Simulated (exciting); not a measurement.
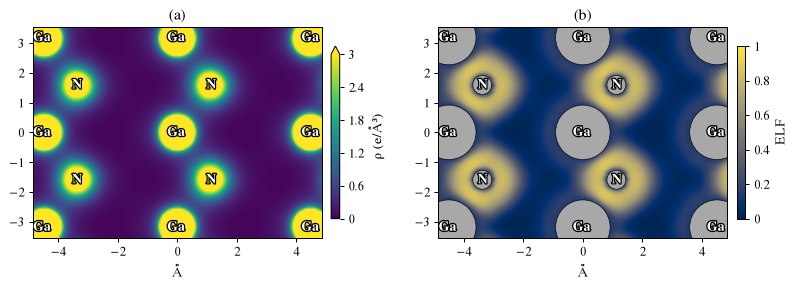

Figure 1: GaN. (a) electron density; (b) electron localisation function on the (101) plane of the conventional cell. Grey discs cover the atomic cores in the ELF map.

Space group F-43m; a structure from a database of computed crystals, not necessarily the ambient phase.

Computed with exciting, Kohn-Sham DFT of a periodic cell, PBEsol, all-electron LAPW+lo, shipped species files.

The calculation treats all electrons.

Question: Read the bonding off the picture.

Answer: Atoms in the plane: Ga and N. Ga–N (1.95 Å): ρ is about 0.74 e/Å³ halfway; the ELF peaks at about 0.85 in the valence shell of N, 0.6 Å from its nucleus, and is about 0.35 at the midpoint. Between the atoms the lowest density in this plane is 0.04 e/Å³.

Run time: the PBEsol single point behind this (2 atoms in its input) needed 58 s (wall time) on one thread of AMD EPYC 7R43 (Zen 3). Launch command: `OMP_NUM_THREADS=1 exciting_smp`. The host was shared with other jobs, which can slow a run.
